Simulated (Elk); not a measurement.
**SrFeO3: spin-resolved bands and density of states**

How do the spin channels of SrFeO3 fill?

Main program and level: Elk 11.2.3 (patched build); PBE; all-electron APW+lo, Dirac cores, scalar-relativistic bands.

**1. The starting structure**

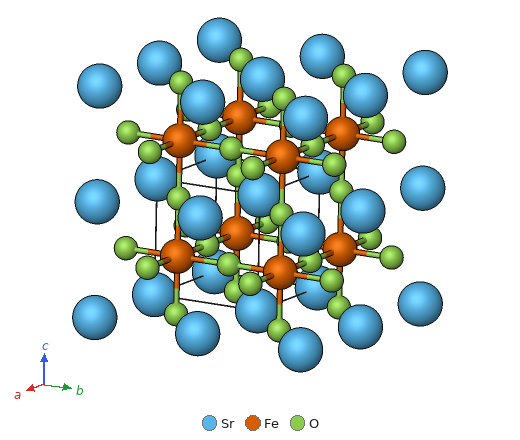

The starting structure, seen from a free direction (strontium blue, iron orange, oxygen green). 2×2×2 cells are drawn. Some periodic images of atoms are drawn too.

As a file:

```cif
data_structure
_symmetry_space_group_name_H-M 'Pm-3m'
_symmetry_Int_Tables_number 221
_cell_length_a 3.8288
_cell_length_b 3.8288
_cell_length_c 3.8288
_cell_angle_alpha 90.000
_cell_angle_beta 90.000
_cell_angle_gamma 90.000
_cell_volume 56.13
loop_
_atom_site_label
_atom_site_type_symbol
_atom_site_symmetry_multiplicity
_atom_site_Wyckoff_symbol
_atom_site_fract_x
_atom_site_fract_y
_atom_site_fract_z
_atom_site_occupancy
Sr1 Sr 1 a 0.00000 0.00000 0.00000 1
Fe1 Fe 1 b 0.50000 0.50000 0.50000 1
O1 O 3 c 0.00000 0.50000 0.50000 1
```

The cell comes from a database of computed structures and need not be the stable phase.

**2. The magnetic state**

Bands and densities of states are read from a converged potential, so the magnetic state comes first.

This is the lowest of the starts that converged (ferro +).

Moments are seeded by fields in the spheres (the last three columns under atoms), set against the wanted direction and reduced each loop.

elk.in reads:

```
tasks
  0

xctype
  20

reducebf
  0.6

epsengy
  1e-05

maxscl
  100

rgkmax
  7.0

nempty
  12

swidth
  0.003

lmaxi
  3

spinpol
  .true.

sppath
  './'

avec
  7.23540945153 0.00000000000 0.00000000000
  0.00000000000 7.23540945153 0.00000000000
  0.00000000000 0.00000000000 7.23540945153

atoms
  3
  'Sr.in'
  1
  0.0000000000 0.0000000000 0.0000000000   0.000000 0.000000 0.000000
  'Fe.in'
  1
  0.5000000000 0.5000000000 0.5000000000   0.000000 0.000000 -0.600000
  'O.in'
  3
  0.0000000000 0.5000000000 0.5000000000   0.000000 0.000000 0.000000
  0.5000000000 0.0000000000 0.5000000000   0.000000 0.000000 0.000000
  0.5000000000 0.5000000000 0.0000000000   0.000000 0.000000 0.000000

ngridk
  6 6 6
```

Started as:

```console
OMP_NUM_THREADS=2 elk
```

Numbers of over 12 decimals in the logs are rounded to 6 here.

Output:

```text
┌─────────────────────────┐
│ Elk code version 11.2.3 │
└─────────────────────────┘

All units are atomic (Hartree, Bohr, etc.)

┌─────────────────────────────────────────────────┐
│ Ground-state run starting from atomic densities │
└─────────────────────────────────────────────────┘

Lattice vectors :
   7.235409452       0.000000000       0.000000000
   0.000000000       7.235409452       0.000000000
   0.000000000       0.000000000       7.235409452

Species : 1 (Sr)
 parameters loaded from : Sr.in
 name : strontium
 nuclear charge    :   -38.00000000
 electronic charge :    38.00000000
 atomic mass :    159721.4892
 muffin-tin radius :    2.600000000
 number of radial points in muffin-tin :   1193
 inner part over the whole radius :   0.9909106339E-02
 number on inner part of muffin-tin    :    847
 approximate nuclear radius :   0.8067967193E-04
 number of mesh points to nuclear radius :    415
 atomic positions (lattice), magnetic fields (Cartesian) :
  1 :   0.00000000  0.00000000  0.00000000    0.00000000  0.00000000  0.00000000

Species : 2 (Fe)
 parameters loaded from : Fe.in
 name : iron
 nuclear charge    :   -26.00000000
 electronic charge :    26.00000000
 atomic mass :    101799.2075
 muffin-tin radius :    2.038688415
 number of radial points in muffin-tin :    993
 inner part over the whole radius :   0.9910363824E-02
 number on inner part of muffin-tin    :    697
 approximate nuclear radius :   0.7160107270E-04
 number of mesh points to nuclear radius :    335
 atomic positions (lattice), magnetic fields (Cartesian) :
  1 :   0.50000000  0.50000000  0.50000000    0.00000000  0.00000000 -0.60000000

Species : 3 (O)
 parameters loaded from : O.in
 name : oxygen
 nuclear charge    :   -8.000000000
 electronic charge :    8.000000000
 atomic mass :    29165.12205
 muffin-tin radius :    1.529016311
 number of radial points in muffin-tin :    593
 inner part over the whole radius :   0.9975473927E-02
 number on inner part of muffin-tin    :    406
 approximate nuclear radius :   0.5115538663E-04
 number of mesh points to nuclear radius :    175
 atomic positions (lattice), magnetic fields (Cartesian) :
  1 :   0.00000000  0.50000000  0.50000000    0.00000000  0.00000000  0.00000000
  2 :   0.50000000  0.00000000  0.50000000    0.00000000  0.00000000  0.00000000
  3 :   0.50000000  0.50000000  0.00000000    0.00000000  0.00000000  0.00000000

Total number of atoms per unit cell :    5
Total muffin-tin volume :    154.0357206
 ratio of muffin-tin to unit cell volume :   0.4066606083

Spin treatment :
 spin-polarised
 global magnetic field (Cartesian) :    0.000000000       0.000000000       0.000000000
 collinear magnetisation in z-direction

Number of Bravais lattice symmetries :   48
Number of crystal symmetries         :   48
Crystal has inversion symmetry
Real symmetric eigensolver will be used

k-point grid :      6     6     6
k-point offset :    0.000000000       0.000000000       0.000000000
k-point set is reduced with full crystal symmetry group
Total number of k-points :       20

Muffin-tin radius times maximum |G+k| :    7.000000000
 using average radius
Maximum |G+k| for APW functions       :    3.793734710
Maximum (1/2)|G+k|²                   :    7.196211524
Maximum |G| for potential and density :    12.00000000
Constant for pseudocharge density :    8
 order of it for each species :   15  15  15
 order of it for pair densities of each species (exact exchange by exxq0 0: 15) :   15  12   5
Radial integration step length :    1

G-vector grid sizes :     28    28    28
Number of G-vectors :    11067

Maximum angular momentum used for
 APW functions            :    8
 outer part of muffin-tin :    6
 inner part of muffin-tin :    3

Number of empty states         :     60
Total number of valence states :    166
Total number of core states    :     44

Third-order local-orbitals added for an l without core states : T
Total number of local-orbitals :     55

Exchange-correlation functional :     20     0     0
 Perdew-Burke-Ernzerhof, Phys. Rev. Lett. 77, 3865 (1996)
 gradient requirement :    1
 generalised gradient approximation (GGA)

Smearing type :    3
 Fermi-Dirac
Smearing width :   0.3000000000E-02
Effective electronic temperature (K) :    947.3250744

Mixing type :    3
 Broyden mixing, J. Phys. A: Math. Gen. 17, L317 (1984)

Kohn-Sham potential initialised from atomic data

┌──────────────────────────────┐
│ Self-consistent loop started │
└──────────────────────────────┘

┌─────────────────┐
│ Loop number : 1 │
└─────────────────┘

Energies :
 Fermi                       :     0.172789
 sum of occupied eigenvalues :     -2727.6993009289
 electron kinetic            :      4785.9716462582
 core electron kinetic       :      4553.6182051186
 Coulomb                     :     -9278.2985810320
 Coulomb potential           :     -7274.7581754247
 nuclear-nuclear             :     -659.97597515106
 electron-nuclear            :     -9977.5458914934
 Hartree                     :      1359.2232856124
 Madelung                    :     -5640.9194933197
 xc potential                :     -238.73517504525
 xc effective B-field        :    -0.240853
 external B-field            :      0.000000
 exchange                    :     -182.89756455310
 correlation                 :     -3.907298
 electron entropic           :    -0.12658925274283E-02
 total energy                :     -4679.1330636601
 (external B-field energy excluded from total)

Density of states at Fermi energy :    44.11541928
 (states/Hartree/unit cell)

Estimated indirect band gap :   0.7445146014E-02
 from k-point 4 to k-point 14
Estimated direct band gap   :   0.1097829255E-01
 at k-point 3

Charges :
 core                        :    44.00000000
 valence                     :    44.00000000
 interstitial                :    6.903677144
 muffin-tins (core leakage)
  species : 1 (Sr)
   atom 1                    :    35.92256467     (  0.2927481798E-04)
  species : 2 (Fe)
   atom 1                    :    22.94113898     ( -0.2164175203E-06)
  species : 3 (O)
   atom 1                    :    7.410873069     ( -0.9383390953E-08)
   atom 2                    :    7.410873069     ( -0.9383390953E-08)
   atom 3                    :    7.410873069     ( -0.9383390953E-08)
 total in muffin-tins        :    81.09632286
 total calculated charge     :    87.99951140
 total charge                :    88.00000000
 error                       :   0.4886019381E-03

Moments :
 interstitial                :   0.2171183860
 muffin-tins
  species : 1 (Sr)
   atom 1                    :   0.6741877651E-02
  species : 2 (Fe)
   atom 1                    :    3.268098842
  species : 3 (O)
   atom 1                    :   0.5812035760E-01
   atom 2                    :   0.5812035760E-01
   atom 3                    :   0.5812035760E-01
 total in muffin-tins        :    3.449201793
 total moment                :    3.666320179

[... earlier loops left out ...]

┌──────────────────┐
│ Loop number : 21 │
└──────────────────┘

Energies :
 Fermi                       :     0.265297
 sum of occupied eigenvalues :     -2717.4112846722
 electron kinetic            :      4790.8108927626
 core electron kinetic       :      4552.9941860033
 Coulomb                     :     -9282.4997099270
 Coulomb potential           :     -7265.4612747353
 nuclear-nuclear             :     -659.97597515106
 electron-nuclear            :     -9995.0824697480
 Hartree                     :      1372.5587349721
 Madelung                    :     -5649.7690725593
 xc potential                :     -242.58845108584
 xc effective B-field        :    -0.172453
 external B-field            :      0.000000
 exchange                    :     -182.92475219391
 correlation                 :     -3.934631
 electron entropic           :    -0.16302254375756E-02
 total energy                :     -4678.5498308037
 (external B-field energy excluded from total)

Density of states at Fermi energy :    58.67932891
 (states/Hartree/unit cell)

Estimated indirect band gap :   0.4802868334E-03
 from k-point 2 to k-point 5
Estimated direct band gap   :   0.1190571932E-02
 at k-point 5

Charges :
 core                        :    44.00000000
 valence                     :    44.00000000
 interstitial                :    7.159150258
 muffin-tins (core leakage)
  species : 1 (Sr)
   atom 1                    :    36.02683672     (  0.2838804208E-04)
  species : 2 (Fe)
   atom 1                    :    24.06110104     ( -0.2164206485E-06)
  species : 3 (O)
   atom 1                    :    6.917637327     ( -0.3047634145E-08)
   atom 2                    :    6.917637327     ( -0.3047634145E-08)
   atom 3                    :    6.917637327     ( -0.3047634145E-08)
 total in muffin-tins        :    80.84084974
 total calculated charge     :    87.99966063
 total charge                :    88.00000000
 error                       :   0.3393691323E-03

Moments :
 interstitial                :   0.1626682062
 muffin-tins
  species : 1 (Sr)
   atom 1                    :   0.1274783634E-01
  species : 2 (Fe)
   atom 1                    :    2.768129471
  species : 3 (O)
   atom 1                    :   0.1406976577
   atom 2                    :   0.1406976577
   atom 3                    :   0.1406976577
 total in muffin-tins        :    3.202970280
 total moment                :    3.365638487

┌──────────────────────────────┐
│ Self-consistent loop stopped │
└──────────────────────────────┘

Wrote STATE.OUT
```

Run time: 3.4 min. Hardware: 2 threads of Arm Neoverse V1, shared host; peak memory 0.25 GiB; 6.6 min of CPU time.

Spin moment in the muffin-tin sphere by atom:

```tsv
atom	spin moment in the muffin-tin sphere (μB)
Sr1	0.01
Fe2	2.77
O3	0.14
O4	0.14
O5	0.14
```

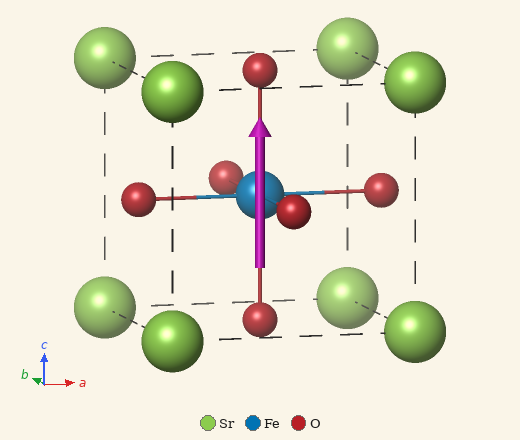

Spin moment in the muffin-tin sphere as arrows, the longest 2.77 μB. Up and down stand for the sign. Arrows give size and sign along the axis of quantisation, drawn up and down the page. Some periodic images of atoms are drawn too.

This step gave:

| Quantity | Value |
| --- | --- |
| density of states at the Fermi level | 2.156 states/eV/cell |
| moment between the spheres | 0.1627 μB |
| magnetization | 3.366 μB |
| final state | ferromagnetic |

**3. Bands and density of states**

The potential is kept. Point names follow a standard table for this cell's lattice and can differ from other conventions. The density of states is interpolated from the levels on the mesh (so its value at the Fermi level can differ from the smeared one of the ground-state run), and the bands are solved anew along a path of special points.

elk.in: that of step 2 with these lines changed.

```diff
@@ -1,3 +1,7 @@
 tasks
-  0
+  10
+  20
+  15
+  33
+  73
 
@@ -45,3 +49,3 @@
   1
-  0.5000000000 0.5000000000 0.5000000000   0.000000 0.000000 -0.600000
+  0.5000000000 0.5000000000 0.5000000000   0.000000 0.000000 -0.000600
   'O.in'
@@ -54 +58,22 @@
   6 6 6
+
+wplot
+  300 60 1
+  -0.35000 0.25000
+
+plot1d
+  7 84
+  0.00000000 0.00000000 0.00000000
+  0.00000000 0.50000000 0.00000000
+  0.50000000 0.50000000 0.00000000
+  0.00000000 0.00000000 0.00000000
+  0.50000000 0.50000000 0.50000000
+  0.00000000 0.50000000 0.00000000
+  0.50000000 0.50000000 0.50000000
+
+plot3d
+  0 0 0
+  1 0 0
+  0 1 0
+  0 0 1
+  20 20 20
```

Started as:

```console
OMP_NUM_THREADS=2 elk
```

Output:

```text
┌─────────────────────────────────┐
│ Elk code version 11.2.3 started │
└─────────────────────────────────┘

Info(readinput): the functional depends on the density's gradient
 muffin-tin radial points multiplied by    2.00000
 (not where nrmtscf is given)

┌───────────────────┐
│ Current task : 10 │
└───────────────────┘
Info(checkmt): changed muffin-tin radius of species 2 (Fe) from   2.4000 to   2.0387
Info(checkmt): changed muffin-tin radius of species 3 (O) from   1.8000 to   1.5290

Info(writedos):
 Total density of states written to TDOS.OUT

 Partial density of states written to PDOS_Sss_Aaaaa.OUT
 for all species and atoms

 Spin-quantisation axis :    0.000000000       0.000000000       1.000000000

 Eigenvalues of a random matrix symmetrised with the site
 symmetries in the Yₗₘ basis written to ELMIREP.OUT for all
 species and atoms. Degenerate eigenvalues correspond to
 irreducible representations of each site symmetry group

 Interstitial density of states written to IDOS.OUT

 Fermi energy is at zero in plots

 DOS units are states/Hartree/unit cell

┌───────────────────┐
│ Current task : 20 │
└───────────────────┘

Info(bandstr):
 Band structure plot written to BAND.OUT

 Fermi energy is at zero in plot

 Vertex location lines written to BANDLINES.OUT

┌───────────────────┐
│ Current task : 15 │
└───────────────────┘

Info(writelsj):
 muffin-tin L, S and J expectation values written to LSJ.OUT

┌───────────────────┐
│ Current task : 33 │
└───────────────────┘

Info(rhoplot): 3D density plot written to RHO3D.OUT

┌───────────────────┐
│ Current task : 73 │
└───────────────────┘

Info(vecplot):
 3D magnetisation density written to MAG3D.OUT

┌──────────────────┐
│ Elk code stopped │
└──────────────────┘
```

Run time: 2 min. Hardware: 2 threads; peak memory 0.39 GiB; 3.8 min of CPU time.

The electronic bands at the labelled points (eV, zero at the Fermi level; # counts the bands kept):

```tsv
point	up #11	up #12	up #13	up #14	down #10	down #11	down #12	down #13
Γ	-2.10	-1.34	-1.34	-1.34	-0.72	-0.71	-0.71	0.43
X	-1.84	-0.97	-0.97	0.53	-0.65	0.44	1.02	1.02
M	-1.25	-0.97	-0.97	2.74	0.93	0.93	1.07	1.29
Γ	-2.10	-1.34	-1.34	-1.34	-0.72	-0.71	-0.71	0.43
R	-0.89	-0.89	2.74	2.75	1.30	1.30	1.30	4.36
X	-1.84	-0.97	-0.97	0.53	-0.65	0.44	1.02	1.02
R	-0.89	-0.89	2.74	2.75	1.30	1.30	1.30	4.36
```

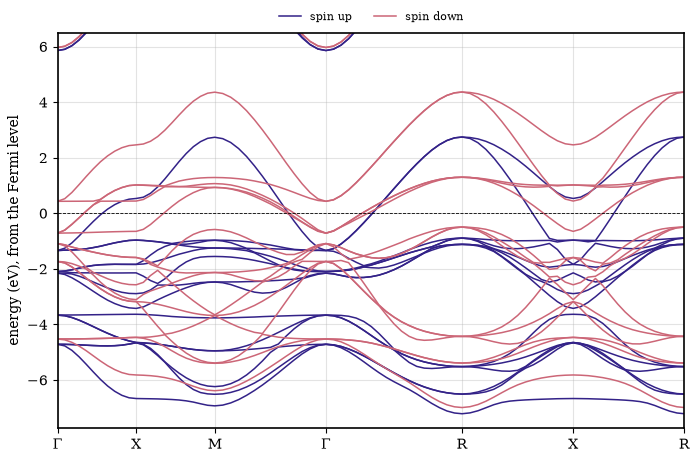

Electronic bands along the path; the two colours are the two spins.

The density of states has structure finer than the step of the table below, so its rows give means over 1 eV, whole bins alone (the curve runs from -9.52 to 6.75 eV). Peaks (eV: height): up -5.0: 3.98, -2.4: 3.64, -1.3: 5.95; down -5.9: 1.12, -4.6: 3.68, -1.8: 3.67, 0.9: 5.35; Sr1 p up -5.3: 0.0538, -2.4: 0.054, -1.3: 0.0403; Sr1 p down -4.6: 0.0565, -4.2: 0.0414, -1.8: 0.0398, 1.0: 0.0129; Fe2 d up -6.2: 0.758, -5.0: 1.54, -3.8: 0.909, -1.3: 1.93.

Density of states against energy, zero at the Fermi level; means over each step; 7 of 8 lines; values in states/eV/cell:

```tsv
energy (eV)	up	down	Sr1 p up	Sr1 p down	Fe2 d up	Fe2 d down	O3 p up
-8	0	0	0	0	0	0	0
-7	0.541	0.0507	3.3e-4	5.8e-6	0.133	0.00115	0.0740
-6	1.62	0.797	0.00825	7.5e-4	0.590	0.0963	0.193
-5	2.84	2.15	0.0378	0.0169	1.04	0.414	0.315
-4	0.993	1.70	0.00192	0.0336	0.534	0.267	0.0814
-3	0.661	1.15	0.00735	0.0120	0.0818	0.184	0.116
-2	3.06	2.04	0.0242	0.0210	0.731	0.128	0.503
-1	2.75	1.13	0.0156	0.00354	0.876	0.0390	0.438
0	0.478	0.858	4.6e-4	0.00111	0.233	0.611	0.0558
1	0.485	2.63	1.5e-4	0.00586	0.236	1.93	0.0586
2	0.511	0.542	1.1e-5	1.0e-4	0.244	0.378	0.0723
3	0.0526	0.554	0	3.6e-5	0.0250	0.353	0.00761
4	0	0.395	0	0	0	0.241	0
5	0	0	0	0	0	0	0
6	0.0233	0.0126	4.4e-5	1.7e-5	0	0	2.1e-4
```

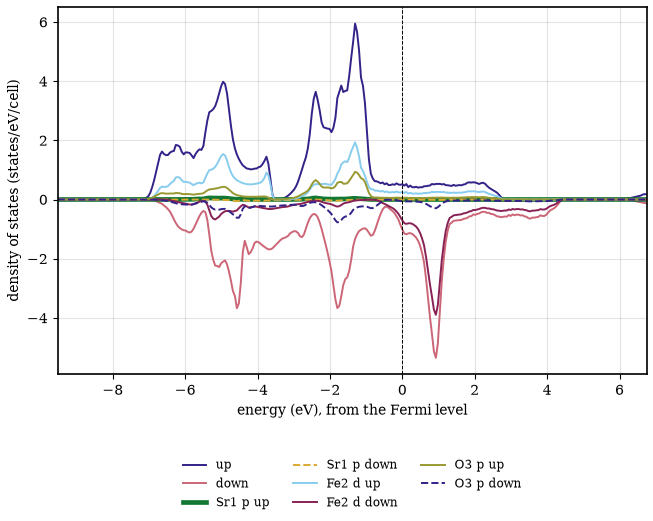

Density of states, plotted against energy. Down spins are drawn negative.

**4. Outcome**

| Property | Result |
| --- | --- |
| state | ferromagnetic |
| largest moment | 2.77 μB |

In words: Right at the Fermi level (the table gives means over its steps) the density of states is 0.52 states/eV a cell for spin up and 1.0 for spin down. Within the window shown, the centres of the Fe2 d states of the two spins lie 2.9 eV apart, a rough measure of the splitting of the spins. The state is the lowest of the starts that converged; no opposed start was among them. These are Kohn–Sham levels without spin–orbit coupling. With a GGA and lmaxo under 10 this build's totals carry angular errors that reach some ten meV an atom in oxides, so smaller differences are in doubt.

[Logs and program files are shortened in this print: banners, set-up blocks, solver, clock and traceback lines can be left out without a mark of their own.]

[Logs are printed without paths, hosts, clocks, repeated set-up lines and the standing remarks that a program may print on its own settings, such as how far it seeks lower states.]

[Hosts, paths, dates, database ids (printed as entryN), source tags and the programs' standing remarks are cut or masked in the printed files.]

[Where a cell is said to come from a database of computed structures, the database is the Materials Project.]
